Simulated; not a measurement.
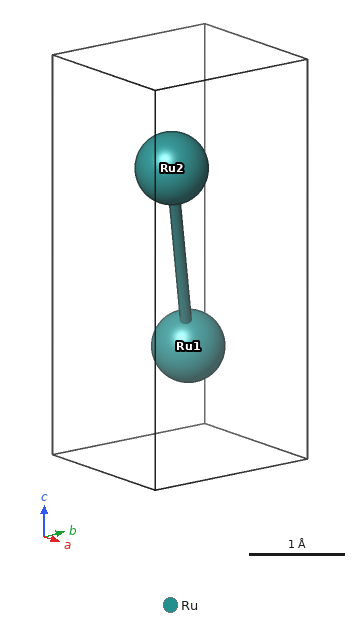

*The structure as given in the input (ball-and-stick view of the cell of the calculation, seen slightly off an axis; atoms are numbered from 1 in the order of the input). An atom can appear more than once, as a periodic image.*

# Run report: Ru, single-point calculation

System: Ru (P6₃/mmc, 2 atoms in the cell).
Method: DFT PBE, scalar-relativistic, plane waves, PAW, no spin polarisation.

The structure derives from a Materials Project entry. Figures and captions count atoms from 1; the log counts them from 0 in places.

The input:
```yaml
crystal:
  lattice:
    - [2.7078263433, 0.0, 0.0]
    - [-1.3539131716, 2.3450464023, 0.0]
    - [0.0, 0.0, 4.26810178]
  atoms:
    - { symbol: Ru, position: [0.33333333, 0.66666667, 0.25] }
    - { symbol: Ru, position: [0.66666667, 0.33333333, 0.75] }
basis:
  ecutwfc: 420
kpoints:
  mp_grid: { grid: [6, 6, 4] }
hamiltonian:
  xc: pbe
scf:
  occupations: { method: gaussian, width: 0.1 }
output:
  forces: true
  stress: true
  eigenvalues: true
```

Hardware: 4 threads of Intel Xeon @ 2.90GHz (Ice Lake), 192 GiB of memory available, shared host.

Command:
```bash
dft run input.yaml --threads 4 --pin off --max-ram 10240MiB --backend cpu --events-out ev --progress --plain --runs-dir out
```

What the program printed:
```
Engine: dft, x86_64-unknown-linux-gnu
Pseudopotentials: kind: paw
Pseudopotential: Ru, paw, valence charge 16, recommended cutoff 420 eV (normal), Ru.paw
Functional definition: PBE
  parameter kappa = 0.804
  parameter beta = 0.06672455060314922
  exchange = pbe_x(kappa = kappa, mu = beta*pi^2/3)
  correlation = pbe_c(beta = beta)
Crystal: 2 atoms, lattice volume = 27.102 Å³
Basis set: ecut = 420 eV, 537 PW (Γ), exchange–correlation on 40×40×60 points (8 copies of the dense FFT grid, shifted against one another)
Bands: 20, of which v1, the nominal top of the filled ones, is band 16 counted from 1 (15 counted from 0)
Symmetry: 24 space group operations
Space group: P63/mmc (ITA 194), of the structure as read, at distance tolerance 3.0e-5 Å
k-points: 21 of 144
Non-local potential: Ru, projectors of the file, l = 0: 3, l = 1: 2, l = 2: 2, l = 3: 1
PAW form: soft (Blöchl's): semilocal exchange-correlation on the pseudo side does not see the compensation charge
PAW one-centre angular grid: Ru, 590 points (default); XC on 64 Gauss nodes
Initial density: superposition of atomic densities (neutral atoms: chi_scale 0, normalization atom), corrected by the library's trained network
Initial wavefunctions: pseudopotential atomic-orbital guess
Functional: x = pbe(κ = 0.804, μ = 0.2195149727645171), c = pbe(β = 0.06672455060314922)
SCF iter   1: F=—  HF=-11757.302379 eV  |F-HF|=—  |Δ(HF+E_count)|=         —  Δρ=7.08e-3  dr2=2.79e-3  ethr=1.77e-3  ⟨swp⟩=5.0  Hψ=1625  notcnv=0
preconditioner: auto → none  [metal: Δε(μ)=0.048 eV  Ē_g=5.836 eV  σ=0.100 eV  W_gap=0.25  n_scr=8 (ndim 8)  ℏωp=28.5 eV  f_vac=0.000  D(μ)=3.15/eV (n_scr^D=36)  sad-step TF]
SCF iter   2: F=—  HF=-11757.304812 eV  |F-HF|=—  |Δ(HF+E_count)|=   2.43e-3  Δρ=4.12e-3  dr2=9.94e-4  ethr=8.73e-6  ⟨swp⟩=2.0  Hψ=917  notcnv=0
SCF iter   3: F=—  HF=-11757.305838 eV  |F-HF|=—  |Δ(HF+E_count)|=   1.03e-3  Δρ=2.94e-4  dr2=6.41e-6  ethr=3.10e-6  ⟨swp⟩=2.4  Hψ=577  notcnv=0
SCF iter   4: F=—  HF=-11757.305806 eV  |F-HF|=—  |Δ(HF+E_count)|=   3.13e-5  Δρ=1.16e-4  dr2=6.35e-7  ethr=2.00e-8  ⟨swp⟩=2.1  Hψ=741  notcnv=0
iter 5 did not close the SCF: its close was put off for the readings that it lacked (scf_convergence_deferred on its scf_iter line)
SCF iter   5: F=-11757.305807 eV  HF=-11757.305807 eV  |F-HF|=3.08e-8  |Δ(HF+E_count)|=   8.53e-7  Δρ=1.92e-5  dr2=4.88e-8  ethr=1.99e-9  ⟨swp⟩=2.3  Hψ=689  notcnv=0
SCF iter   6: F=-11757.305807 eV  HF=-11757.305807 eV  |F-HF|=5.46e-10  |Δ(HF+E_count)|=   1.27e-8  Δρ=2.41e-6  dr2=1.04e-9  ethr=1.53e-10  ⟨swp⟩=2.4  Hψ=1625  notcnv=0
SCF 1 converged in 6 iterations: F = -11757.305807 eV  dr2 = 1.04e-9
  greatest PAW one-centre occupation: 0.998 electrons in one spin orbital (limit 2), on the Ru atom at site 1 (counted from 0), in its partial waves of l = 0
```

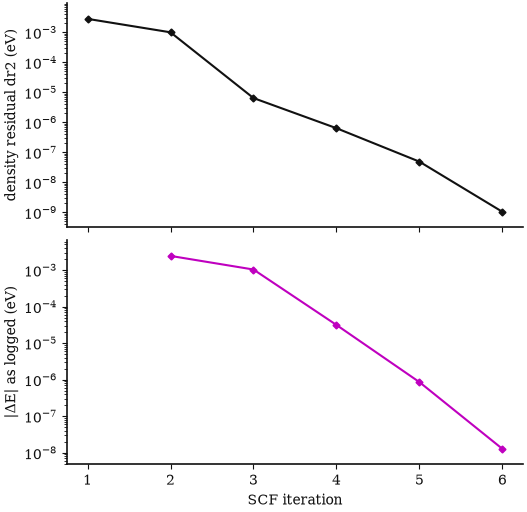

*Convergence of the self-consistent field: density residual dr2 and size of the energy change against the SCF iteration.*

The residual falls at every step.

```
SCF converged after 6 iterations
Free energy (F): -11757.305807 eV
Harris-Foulkes:  -11757.305807 eV  (|F-HF|=5.46e-10)
Internal energy: -11757.289950 eV  (E = F + TS)
E sigma→0 (E₀):  -11757.297879 eV
Entropy (-TS):   -0.015857 eV (-7.928 meV/atom)
Fermi energy:    23.818012 eV
--- Per-component energies (eV) ---
  E_band       = -104.439922
  E_kinetic    = 1029.066661
  E_local      = -2511.896959  (includes V_loc(G=0)·N_el)
  E_nonlocal   = 686.006510
  E_hartree    = 807.317951
  E_xc         = -381.507264
  E_vxc        = -479.017287  (∫ρ·V_xc dr)
  E_paw        = -6921.411103  (= ΣΔE_a)
  E_vpaw       = -443.232581  (= ΣTr[D̂ρ^β])
  E_aug_tail   = -0.000392  (compensation charges beyond the density's cutoff)
  E_ewald      = -4464.865355
  E_smearing   = -0.015857  (= −TS)
  E_closure    = -0.000000  (closes the sum)
  Σ components = -11757.305807   (vs F -11757.305807, Δ=0.00e0)
--- Forces (eV/Å), atoms counted from 1 ---
  atom   1  Ru     0.00000000     0.00000000    -0.00000000
  atom   2  Ru    -0.00000000    -0.00000000     0.00000000
  max |Σ_I F_I| component: 1.85e-17 eV/Å
--- Stress (GPa, compression-positive) ---
        7.380397      -0.000000      -0.000000
        0.000000       7.380397       0.000000
       -0.000000       0.000000       3.088496
  P = ⅓ Tr σ = 5.9498 GPa (59.498 kbar)
--- Band table (eV; the first three rows and the last of 21) ---
  k-point 0: bands = ["-49.5613", "-49.3512", "-20.0663", "-19.1135", "-19.1135", "-18.9384", "-18.9384", "-18.9030", "15.5819", "17.3497", "20.9707", "20.9707", "21.1807", "21.6640", "21.6640", "22.1532", "22.1532", "24.7655", "24.7655", "24.9178"]
  k-point 1: bands = ["-49.5309", "-49.3824", "-19.9027", "-19.0881", "-19.0881", "-19.0808", "-18.9643", "-18.9643", "16.2524", "17.5567", "20.7229", "20.7229", "20.8757", "21.3038", "21.3038", "22.9371", "22.9371", "23.0566", "24.7399", "24.7399"]
  k-point 2: bands = ["-49.4571", "-49.4571", "-19.4988", "-19.4988", "-19.0264", "-19.0264", "-19.0264", "-19.0264", "17.5138", "17.5138", "20.7939", "20.7939", "20.7939", "20.7939", "20.8778", "20.8778", "24.1282", "24.1282", "24.1282", "24.1282"]
  k-point 20: bands = ["-49.3381", "-49.3381", "-19.8145", "-19.8145", "-19.5395", "-19.5395", "-19.0971", "-19.0971", "18.8669", "18.8669", "19.4536", "19.4536", "20.8567", "20.8567", "22.3942", "22.3942", "24.7960", "24.7960", "32.0229", "32.0229"]
```

Key numbers:

| quantity | value |
| --- | --- |
| outcome | converged |
| space group (tolerance 0.01 Å) | P6₃/mmc (194) |
| electrons treated | 32 |
| free energy | −11757.3058 eV |
| Fermi energy | 23.818 eV |
| gap on the k-point mesh | none (metallic) |
| pressure | 5.95 GPa |
| largest force (length of the vector) | under 0.001 eV/Å |
| peak memory | 0.33 GiB |
